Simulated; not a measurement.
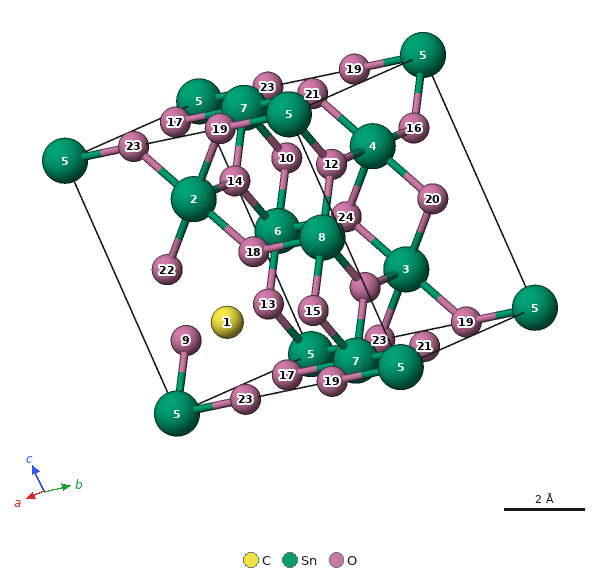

Figure 1. The structure as given in the input (ball-and-stick view of the cell of the calculation, seen at an oblique angle; atoms are numbered from 1 in the order of the input).

# Run report: Sn₇CO₁₆, geometry relaxation (part 1 of 3)

Sn₇CO₁₆ (defect cell, 24 atoms in the cell), computed with DFT PBE, scalar-relativistic, plane waves, PAW, no spin polarisation.

The structure derives from a Materials Project entry. It belongs to a series of runs on one base structure; here: C_Sn, charge +0, atoms relaxed at the host's cell. Figures and captions count atoms from 1; the log counts them from 0 in places.

### What the program printed
```
Engine: dft, aarch64-unknown-linux-gnu
Pseudopotentials: kind: paw
Pseudopotential: C, paw, valence charge 4, recommended cutoff 420 eV (normal), C.paw
Pseudopotential: Sn, paw, valence charge 14, recommended cutoff 420 eV (normal), Sn.paw
Pseudopotential: O, paw, valence charge 6, recommended cutoff 420 eV (normal), O.paw
Functional definition: PBE
  parameter kappa = 0.804
  parameter beta = 0.06672455060314922
  exchange = pbe_x(kappa = kappa, mu = beta*pi^2/3)
  correlation = pbe_c(beta = beta)
Crystal: 24 atoms, lattice volume = 301.819 Å³
Basis set: ecut = 420 eV, 5921 PW (Γ), exchange–correlation on 96×96×108 points (8 copies of the dense FFT grid, shifted against one another)
Bands: 123, of which v1, the nominal top of the filled ones, is band 99 counted from 1 (98 counted from 0)
Symmetry: 8 space group operations
Space group: Immm (ITA 71), of the structure as read, at distance tolerance 6.7e-5 Å
k-points: 8 of 27
Non-local potential: C, projectors of the file, l = 0: 2, l = 1: 2, l = 2: 1
Non-local potential: Sn, projectors of the file, l = 0: 2, l = 1: 2, l = 2: 2, l = 3: 2
Non-local potential: O, projectors of the file, l = 0: 2, l = 1: 2, l = 2: 1
PAW form: soft (Blöchl's): semilocal exchange-correlation on the pseudo side does not see the compensation charge
PAW one-centre angular grid: C, 110 points (default); XC on 64 Gauss nodes
PAW one-centre angular grid: Sn, 590 points (default); XC on 64 Gauss nodes
PAW one-centre angular grid: O, 110 points (default); XC on 64 Gauss nodes
Initial density: superposition of atomic densities (neutral atoms: chi_scale 0, normalization atom), corrected by the library's trained network
Initial wavefunctions: pseudopotential atomic-orbital guess
Functional: x = pbe(κ = 0.804, μ = 0.2195149727645171), c = pbe(β = 0.06672455060314922)
SCF iter   1: F=—  HF=-51486.254471 eV  |F-HF|=—  |Δ(HF+E_count)|=         —  Δρ=1.06e-2  dr2=4.48e-1  ethr=1.77e-3  ⟨swp⟩=5.4  Hψ=3743  notcnv=0  defer=49
preconditioner: auto → LDOS  [insulator: Δε(μ)=0.054 eV  Ē_g=17.945 eV  σ=0.020 eV  W_gap=0.94  n_scr=84 (ndim 8)  ℏωp=30.1 eV  f_vac=0.039  D(μ)=1.87/eV (n_scr^D=10)  ε∞_Penn≈3.8  β→1.0]
SCF iter   2: F=—  HF=-51486.203621 eV  |F-HF|=—  |Δ(HF+E_count)|=   5.08e-2  Δρ=8.00e-3  dr2=1.16e-1  ethr=2.26e-4  ⟨swp⟩=2.8  Hψ=1592  notcnv=0  defer=147
SCF iter   3: F=—  HF=-51486.181233 eV  |F-HF|=—  |Δ(HF+E_count)|=   2.24e-2  Δρ=2.66e-3  dr2=3.08e-2  ethr=5.88e-5  ⟨swp⟩=2.0  Hψ=1216  notcnv=0  defer=147
SCF iter   4: F=—  HF=-51486.178215 eV  |F-HF|=—  |Δ(HF+E_count)|=   3.02e-3  Δρ=1.64e-3  dr2=1.06e-2  ethr=1.56e-5  ⟨swp⟩=2.0  Hψ=889  notcnv=0  defer=147
SCF iter   5: F=—  HF=-51486.177288 eV  |F-HF|=—  |Δ(HF+E_count)|=   9.27e-4  Δρ=1.14e-3  dr2=4.84e-3  ethr=5.35e-6  ⟨swp⟩=1.0  Hψ=984  notcnv=0  defer=147
SCF iter   6: F=—  HF=-51486.177064 eV  |F-HF|=—  |Δ(HF+E_count)|=   2.23e-4  Δρ=8.68e-4  dr2=2.49e-3  ethr=2.44e-6  ⟨swp⟩=1.6  Hψ=863  notcnv=0  defer=147
SCF iter   7: F=—  HF=-51486.176725 eV  |F-HF|=—  |Δ(HF+E_count)|=   3.39e-4  Δρ=3.17e-4  dr2=4.00e-4  ethr=1.26e-6  ⟨swp⟩=2.0  Hψ=1233  notcnv=0  defer=147
SCF iter   8: F=—  HF=-51486.176654 eV  |F-HF|=—  |Δ(HF+E_count)|=   7.11e-5  Δρ=9.50e-5  dr2=2.80e-5  ethr=2.02e-7  ⟨swp⟩=2.0  Hψ=1445  notcnv=0  defer=147
SCF iter   9: F=-51486.176641 eV  HF=-51486.176656 eV  |F-HF|=1.50e-5  |Δ(HF+E_count)|=   1.30e-6  Δρ=7.59e-5  dr2=1.78e-5  ethr=1.14e-8  ⟨swp⟩=18.9  Hψ=9413  notcnv=0
SCF 1 converged in 9 iterations: F = -51486.176641 eV  dr2 = 1.78e-5
  Residual-converged pass: ⟨swp⟩=1.0  Hψ=1016  notcnv=0  max |occ|·‖R‖ = 6.9e-9 eV (tolerance 1.0e-8 eV)  dr2=1.78e-5  dr2_onsite=6.15e-7  max |Δocc| = 3.4e-10
  greatest PAW one-centre occupation: 0.996 electrons in one spin orbital (limit 2), on the Sn atom at site 7 (counted from 0), in its partial waves of l = 2
relax step   1: F+E_penalty+E_count = -51486.17664051 eV  Δ(F+E_penalty+E_count) = +0.000e0 eV  max|allowed force component| = 9.392e-1 eV/Å  Δτ_max = 0.0000 Å  (9 SCF iters, dr2 threshold 2.25e-5 eV, accepted)
Initial density: handed on by an earlier stage of this run
Initial wavefunctions: those handed on with the density
iter 1 solved again at ethr=2.51e-4 eV; its pass at ethr=3.10e-3 eV (dr2=4.97e-1 eV) is discarded
SCF iter   1: F=—  HF=-51487.081718 eV  |F-HF|=—  |Δ(HF+E_count)|=         —  Δρ=2.09e-2  dr2=4.98e-1  ethr=2.51e-4  ⟨swp⟩=1.2  Hψ=3490  notcnv=0  defer=136
preconditioner: auto → Resta (q_TF=auto, 2.543 Å⁻¹)  ε∞=3.8  [insulator: Δε(μ)=0.184 eV  Ē_g=17.873 eV  σ=0.020 eV  W_gap=1.00  n_scr=84 (ndim 8)  ℏωp=30.1 eV  f_vac=0.037  D(μ)=0.00/eV (n_scr^D=0)  ε∞_Penn≈3.8]
SCF iter   2: F=—  HF=-51486.985259 eV  |F-HF|=—  |Δ(HF+E_count)|=   9.65e-2  Δρ=1.08e-2  dr2=1.21e-1  ethr=2.51e-4  ⟨swp⟩=2.0  Hψ=1641  notcnv=0  defer=136
SCF iter   3: F=—  HF=-51486.977694 eV  |F-HF|=—  |Δ(HF+E_count)|=   7.57e-3  Δρ=5.80e-3  dr2=7.41e-2  ethr=6.10e-5  ⟨swp⟩=2.0  Hψ=1645  notcnv=0  defer=139
SCF iter   4: F=—  HF=-51486.969726 eV  |F-HF|=—  |Δ(HF+E_count)|=   7.97e-3  Δρ=1.64e-3  dr2=8.26e-3  ethr=3.74e-5  ⟨swp⟩=2.0  Hψ=1259  notcnv=0  defer=139
SCF iter   5: F=—  HF=-51486.969089 eV  |F-HF|=—  |Δ(HF+E_count)|=   6.37e-4  Δρ=5.75e-4  dr2=1.20e-3  ethr=4.17e-6  ⟨swp⟩=2.0  Hψ=1244  notcnv=0  defer=139
SCF iter   6: F=—  HF=-51486.969086 eV  |F-HF|=—  |Δ(HF+E_count)|=   3.47e-6  Δρ=2.74e-4  dr2=1.74e-4  ethr=6.07e-7  ⟨swp⟩=2.0  Hψ=1245  notcnv=0  defer=139
SCF iter   7: F=—  HF=-51486.969106 eV  |F-HF|=—  |Δ(HF+E_count)|=   2.09e-5  Δρ=1.25e-4  dr2=3.90e-5  ethr=2.78e-8  ⟨swp⟩=17.5  Hψ=9806  notcnv=0
SCF iter   8: F=-51486.969114 eV  HF=-51486.969111 eV  |F-HF|=2.41e-6  |Δ(HF+E_count)|=   4.81e-6  Δρ=3.46e-5  dr2=2.85e-6  ethr=1.97e-8  ⟨swp⟩=12.6  Hψ=8782  notcnv=0
SCF 2 converged in 8 iterations: F = -51486.969114 eV  dr2 = 2.85e-6
  greatest PAW one-centre occupation: 0.996 electrons in one spin orbital (limit 2), on the Sn atom at site 2 (counted from 0), in its partial waves of l = 2
relax step   2: F+E_penalty+E_count = -51486.96911371 eV  Δ(F+E_penalty+E_count) = -7.925e-1 eV  max|allowed force component| = 8.541e-1 eV/Å  Δτ_max = 0.1435 Å  (8 SCF iters, dr2 threshold 5.51e-5 eV, accepted)
iter 1 solved again at ethr=2.41e-4 eV; its pass at ethr=3.10e-3 eV (dr2=4.76e-1 eV) is discarded
SCF iter   1: F=—  HF=-51487.613344 eV  |F-HF|=—  |Δ(HF+E_count)|=         —  Δρ=2.53e-2  dr2=4.76e-1  ethr=2.41e-4  ⟨swp⟩=1.0  Hψ=3419  notcnv=0  defer=138
preconditioner: auto → Resta (q_TF=auto, 2.543 Å⁻¹)  ε∞=3.8  [insulator: Δε(μ)=0.121 eV  Ē_g=17.886 eV  σ=0.020 eV  W_gap=1.00  n_scr=84 (ndim 8)  ℏωp=30.1 eV  f_vac=0.037  D(μ)=0.00/eV (n_scr^D=0)  ε∞_Penn≈3.8]
SCF iter   2: F=—  HF=-51487.594163 eV  |F-HF|=—  |Δ(HF+E_count)|=   1.92e-2  Δρ=1.26e-2  dr2=1.14e-1  ethr=2.41e-4  ⟨swp⟩=2.0  Hψ=1263  notcnv=0  defer=138
SCF iter   3: F=—  HF=-51487.605459 eV  |F-HF|=—  |Δ(HF+E_count)|=   1.13e-2  Δρ=5.40e-3  dr2=4.32e-2  ethr=5.78e-5  ⟨swp⟩=2.1  Hψ=1586  notcnv=0  defer=138
SCF iter   4: F=—  HF=-51487.603957 eV  |F-HF|=—  |Δ(HF+E_count)|=   1.50e-3  Δρ=1.07e-3  dr2=2.69e-3  ethr=2.18e-5  ⟨swp⟩=2.0  Hψ=1294  notcnv=0  defer=138
SCF iter   5: F=—  HF=-51487.604233 eV  |F-HF|=—  |Δ(HF+E_count)|=   2.76e-4  Δρ=6.96e-4  dr2=1.35e-3  ethr=1.36e-6  ⟨swp⟩=2.0  Hψ=1396  notcnv=0  defer=138
SCF iter   6: F=—  HF=-51487.604107 eV  |F-HF|=—  |Δ(HF+E_count)|=   1.26e-4  Δρ=1.79e-4  dr2=5.91e-5  ethr=6.82e-7  ⟨swp⟩=2.0  Hψ=1267  notcnv=0  defer=138
SCF iter   7: F=-51487.604134 eV  HF=-51487.604135 eV  |F-HF|=1.22e-6  |Δ(HF+E_count)|=   2.86e-5  Δρ=7.29e-5  dr2=1.19e-5  ethr=2.30e-8  ⟨swp⟩=18.2  Hψ=10103  notcnv=0
SCF 3 converged in 7 iterations: F = -51487.604134 eV  dr2 = 1.19e-5
relax step   3: F+E_penalty+E_count = -51487.60413391 eV  Δ(F+E_penalty+E_count) = -6.350e-1 eV  max|allowed force component| = 5.491e-1 eV/Å  Δτ_max = 0.1960 Å  (7 SCF iters, dr2 threshold 4.56e-5 eV, accepted)
SCF iter   1: F=—  HF=-51487.740282 eV  |F-HF|=—  |Δ(HF+E_count)|=         —  Δρ=1.08e-2  dr2=1.44e-1  ethr=3.22e-4  ⟨swp⟩=4.0  Hψ=1952  notcnv=0  defer=139
preconditioner: auto → Resta (q_TF=auto, 2.543 Å⁻¹)  ε∞=3.8  [insulator: Δε(μ)=0.097 eV  Ē_g=17.922 eV  σ=0.020 eV  W_gap=1.00  n_scr=84 (ndim 8)  ℏωp=30.1 eV  f_vac=0.037  D(μ)=0.02/eV (n_scr^D=0)  ε∞_Penn≈3.8]
SCF iter   2: F=—  HF=-51487.727947 eV  |F-HF|=—  |Δ(HF+E_count)|=   1.23e-2  Δρ=5.69e-3  dr2=3.33e-2  ethr=7.29e-5  ⟨swp⟩=2.1  Hψ=1582  notcnv=0  defer=139
SCF iter   3: F=—  HF=-51487.725770 eV  |F-HF|=—  |Δ(HF+E_count)|=   2.18e-3  Δρ=2.91e-3  dr2=1.11e-2  ethr=1.68e-5  ⟨swp⟩=2.1  Hψ=1345  notcnv=0  defer=139
SCF iter   4: F=—  HF=-51487.725197 eV  |F-HF|=—  |Δ(HF+E_count)|=   5.73e-4  Δρ=4.83e-4  dr2=4.77e-4  ethr=5.61e-6  ⟨swp⟩=2.0  Hψ=1313  notcnv=0  defer=139
SCF iter   5: F=—  HF=-51487.725182 eV  |F-HF|=—  |Δ(HF+E_count)|=   1.50e-5  Δρ=2.29e-4  dr2=1.09e-4  ethr=2.41e-7  ⟨swp⟩=2.0  Hψ=1316  notcnv=0  defer=139
SCF iter   6: F=-51487.725189 eV  HF=-51487.725188 eV  |F-HF|=1.17e-6  |Δ(HF+E_count)|=   5.61e-6  Δρ=8.26e-5  dr2=1.49e-5  ethr=5.05e-8  ⟨swp⟩=17.8  Hψ=8697  notcnv=0
SCF 4 converged in 6 iterations: F = -51487.725189 eV  dr2 = 1.49e-5
relax step   4: F+E_penalty+E_count = -51487.72518869 eV  Δ(F+E_penalty+E_count) = -1.211e-1 eV  max|allowed force component| = 6.353e-1 eV/Å  Δτ_max = 0.0625 Å  (6 SCF iters, dr2 threshold 1.00e-4 eV, accepted)
SCF iter   1: F=—  HF=-51487.771629 eV  |F-HF|=—  |Δ(HF+E_count)|=         —  Δρ=6.23e-3  dr2=7.94e-2  ethr=2.23e-4  ⟨swp⟩=3.6  Hψ=2045  notcnv=0  defer=138
preconditioner: auto → Resta (q_TF=auto, 2.543 Å⁻¹)  ε∞=3.8  [insulator: Δε(μ)=0.100 eV  Ē_g=17.943 eV  σ=0.020 eV  W_gap=1.00  n_scr=84 (ndim 8)  ℏωp=30.1 eV  f_vac=0.037  D(μ)=0.01/eV (n_scr^D=0)  ε∞_Penn≈3.8]
SCF iter   2: F=—  HF=-51487.757692 eV  |F-HF|=—  |Δ(HF+E_count)|=   1.39e-2  Δρ=3.07e-3  dr2=1.65e-2  ethr=4.01e-5  ⟨swp⟩=2.4  Hψ=1849  notcnv=0  defer=138
SCF iter   3: F=—  HF=-51487.755198 eV  |F-HF|=—  |Δ(HF+E_count)|=   2.49e-3  Δρ=1.50e-3  dr2=2.87e-3  ethr=8.34e-6  ⟨swp⟩=2.0  Hψ=1350  notcnv=0  defer=138
SCF iter   4: F=—  HF=-51487.755112 eV  |F-HF|=—  |Δ(HF+E_count)|=   8.57e-5  Δρ=5.78e-4  dr2=4.19e-4  ethr=1.45e-6  ⟨swp⟩=2.0  Hψ=1505  notcnv=0  defer=138
SCF iter   5: F=—  HF=-51487.755147 eV  |F-HF|=—  |Δ(HF+E_count)|=   3.42e-5  Δρ=1.90e-4  dr2=9.02e-5  ethr=5.05e-8  ⟨swp⟩=17.5  Hψ=9697  notcnv=0
SCF iter   6: F=-51487.755140 eV  HF=-51487.755140 eV  |F-HF|=6.62e-7  |Δ(HF+E_count)|=   6.92e-6  Δρ=4.14e-5  dr2=5.22e-6  ethr=4.55e-8  ⟨swp⟩=13.2  Hψ=9081  notcnv=0
SCF 5 converged in 6 iterations: F = -51487.755140 eV  dr2 = 5.22e-6
relax step   5: F+E_penalty+E_count = -51487.75514028 eV  Δ(F+E_penalty+E_count) = -2.995e-2 eV  max|allowed force component| = 2.124e-1 eV/Å  Δτ_max = 0.0424 Å  (6 SCF iters, dr2 threshold 1.00e-4 eV, accepted)
SCF iter   1: F=—  HF=-51487.760574 eV  |F-HF|=—  |Δ(HF+E_count)|=         —  Δρ=1.99e-3  dr2=6.69e-3  ethr=4.72e-5  ⟨swp⟩=3.0  Hψ=1817  notcnv=0  defer=138
preconditioner: auto → Resta (q_TF=auto, 2.543 Å⁻¹)  ε∞=3.8  [insulator: Δε(μ)=0.083 eV  Ē_g=17.926 eV  σ=0.020 eV  W_gap=1.00  n_scr=84 (ndim 8)  ℏωp=30.1 eV  f_vac=0.037  D(μ)=0.08/eV (n_scr^D=0)  ε∞_Penn≈3.8]
SCF iter   2: F=—  HF=-51487.759565 eV  |F-HF|=—  |Δ(HF+E_count)|=   1.01e-3  Δρ=9.78e-4  dr2=1.45e-3  ethr=3.38e-6  ⟨swp⟩=2.0  Hψ=1763  notcnv=0  defer=138
SCF iter   3: F=—  HF=-51487.759282 eV  |F-HF|=—  |Δ(HF+E_count)|=   2.83e-4  Δρ=5.09e-4  dr2=3.09e-4  ethr=7.31e-7  ⟨swp⟩=2.0  Hψ=1293  notcnv=0  defer=138
SCF iter   4: F=—  HF=-51487.759274 eV  |F-HF|=—  |Δ(HF+E_count)|=   8.09e-6  Δρ=2.44e-4  dr2=7.42e-5  ethr=1.56e-7  ⟨swp⟩=2.0  Hψ=1032  notcnv=0  defer=138
SCF iter   5: F=—  HF=-51487.759269 eV  |F-HF|=—  |Δ(HF+E_count)|=   4.59e-6  Δρ=6.76e-5  dr2=1.07e-5  ethr=3.75e-8  ⟨swp⟩=2.0  Hψ=1495  notcnv=0  defer=138
SCF iter   6: F=-51487.759269 eV  HF=-51487.759269 eV  |F-HF|=5.70e-8  |Δ(HF+E_count)|=   6.04e-7  Δρ=1.42e-5  dr2=6.79e-7  ethr=2.55e-9  ⟨swp⟩=16.8  Hψ=8074  notcnv=0
SCF 6 converged in 6 iterations: F = -51487.759269 eV  dr2 = 6.79e-7
relax step   6: F+E_penalty+E_count = -51487.75926876 eV  Δ(F+E_penalty+E_count) = -4.128e-3 eV  max|allowed force component| = 7.852e-2 eV/Å  Δτ_max = 0.0104 Å  (6 SCF iters, dr2 threshold 5.04e-6 eV, accepted)
SCF iter   1: F=—  HF=-51487.760869 eV  |F-HF|=—  |Δ(HF+E_count)|=         —  Δρ=6.70e-4  dr2=5.59e-4  ethr=6.82e-6  ⟨swp⟩=2.2  Hψ=1768  notcnv=0  defer=138
preconditioner: auto → Resta (q_TF=auto, 2.543 Å⁻¹)  ε∞=3.8  [insulator: Δε(μ)=0.087 eV  Ē_g=17.927 eV  σ=0.020 eV  W_gap=1.00  n_scr=84 (ndim 8)  ℏωp=30.1 eV  f_vac=0.037  D(μ)=0.05/eV (n_scr^D=0)  ε∞_Penn≈3.8]
SCF iter   2: F=—  HF=-51487.760791 eV  |F-HF|=—  |Δ(HF+E_count)|=   7.88e-5  Δρ=3.33e-4  dr2=1.22e-4  ethr=2.82e-7  ⟨swp⟩=2.0  Hψ=1887  notcnv=0  defer=138
SCF iter   3: F=—  HF=-51487.760778 eV  |F-HF|=—  |Δ(HF+E_count)|=   1.22e-5  Δρ=1.74e-4  dr2=3.70e-5  ethr=6.16e-8  ⟨swp⟩=2.0  Hψ=1547  notcnv=0  defer=138
SCF iter   4: F=—  HF=-51487.760678 eV  |F-HF|=—  |Δ(HF+E_count)|=   1.00e-4  Δρ=3.64e-5  dr2=2.56e-6  ethr=1.87e-8  ⟨swp⟩=2.0  Hψ=1598  notcnv=0  defer=138
SCF iter   5: F=—  HF=-51487.760678 eV  |F-HF|=—  |Δ(HF+E_count)|=   2.27e-7  Δρ=1.76e-5  dr2=9.46e-7  ethr=1.29e-9  ⟨swp⟩=2.0  Hψ=1577  notcnv=0  defer=138
SCF iter   6: F=-51487.760678 eV  HF=-51487.760678 eV  |F-HF|=9.01e-9  |Δ(HF+E_count)|=   8.65e-8  Δρ=4.36e-6  dr2=4.24e-8  ethr=5.05e-11  ⟨swp⟩=13.5  Hψ=7365  notcnv=0
SCF 7 converged in 6 iterations: F = -51487.760678 eV  dr2 = 4.24e-8
relax step   7: F+E_penalty+E_count = -51487.76067812 eV  Δ(F+E_penalty+E_count) = -1.409e-3 eV  max|allowed force component| = 1.131e-2 eV/Å  Δτ_max = 0.0050 Å  (6 SCF iters, accepted)
```

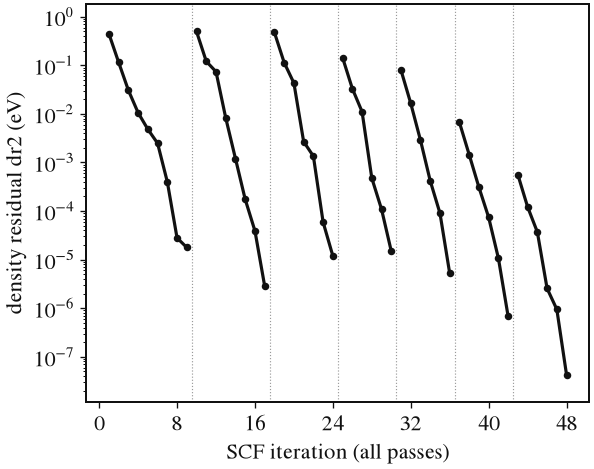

Figure 2. Convergence of the self-consistent field: density residual dr2 against the SCF iteration. The dotted lines part the SCF passes of the relaxation: geometry steps, rejected trials and re-solves on a re-selected basis. The 7 passes take 6 to 9 iterations each, 48 in all.

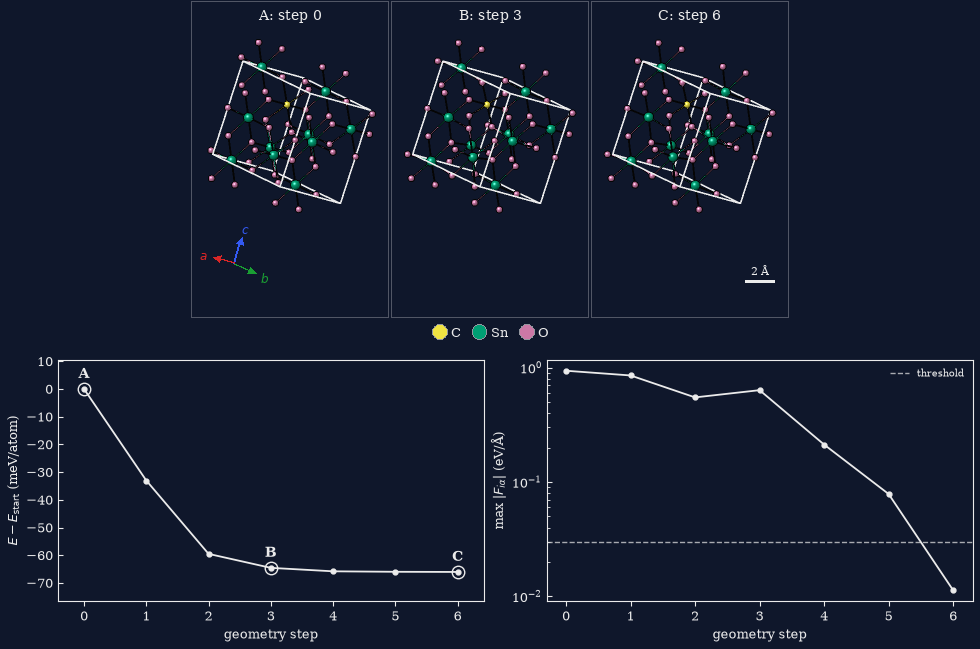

Figure 3. Frames of the relaxation (ball-and-stick view of the cell of the calculation (origin shifted), with bonded neighbours outside it, seen at an oblique angle) above the curves, on which the letters mark them (the first geometry is step 0 here and step 1 in the log).

Time and hardware: the PBE relaxation behind this (24 atoms in its input) needed 28 s (wall time) on 8 threads of Arm Neoverse V2, with a peak memory of 1.7 GiB. Launch command: `dft run input.yaml --threads 8 --pin off --max-ram 16384MiB --backend cpu --events-out ev --progress --plain --runs-dir out`. The machine was shared, and the program was a development build.
